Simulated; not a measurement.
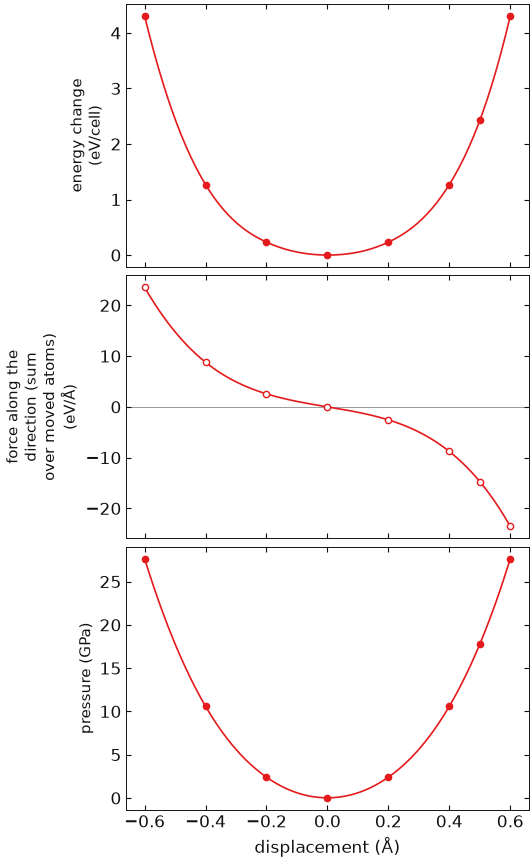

Method: one atom of a crystal moved along a line, all else fixed, by plane-wave density functional theory with PAW datasets, free energies less that of the undisturbed cell, pressure positive in compression; scalar-relativistic. Level: r2SCAN, no spin polarisation.

- wave cutoff: 500 eV
- k mesh: 14×14×14
- occupations: Gaussian
- smearing width: 0.15 eV
- k shift: (0, 0, 0) (mesh steps)
- start: relaxed
- moved atom: 1
- direction: (0, 0, 1) (Cartesian unit vector)

The given structure:
```xyz
7
Lattice="-2.0622 2.0622 4.0791 2.0622 -2.0622 4.0791 2.0622 2.0622 -4.0791" Properties=species:S:1:pos:R:3 pbc="T T T"
Ti    2.0622    0.0000    2.0395
Ti    0.0000    0.0000    4.0791
Ti    0.0000    2.0622    2.0395
O     2.0622    0.0000    0.0000
O     0.0000    0.0000    1.9938
O     0.0000    2.0622    0.0000
O     0.0000    0.0000    6.1643
```

Caption: Energy change, force along the direction (sum over moved atoms) and pressure against displacement for Ti₃O₄, space group I4/mmm (No. 139).

The points at displacement −0.4, 0.2 and 0.6 follow from computed ones by symmetry.

The energy rises on both sides of the starting structure, which is therefore a minimum along this path. The energy change is 4.31 eV/cell at displacement −0.6 Å and 4.31 eV/cell at 0.6 Å; the lowest computed point is at displacement 0.0 Å (0.00 eV/cell), and no other minimum shows. The force along the direction (sum over moved atoms) falls from 23.5 eV/Å at displacement −0.6 Å to −23.5 eV/Å at 0.6 Å, and changes sign near 0.0 Å. The pressure goes from 27.6 GPa at displacement −0.6 Å to 27.6 GPa at 0.6 Å, not monotonically, with a low of 0.0 GPa at 0.0 Å. The harmonic force constant k (E = k x²/2 near the start) is 9.99 eV/Å².

Keep in mind: atoms far too close at some points of the scan; no spin polarisation, a magnetic state may lie lower.

Timing: 5 of the runs behind this (r2SCAN single point; inputs of 7 atoms) needed 25 to 64 s of wall time each (median 60 s), on 2 threads of Intel Xeon 6975P-C (Granite Rapids). Launch command: `dft run input.yaml --threads 2 --pin off --max-ram 5120MiB --backend cpu --events-out ev --progress --plain --runs-dir out`. The hosts were shared with other jobs. The program was a development build.
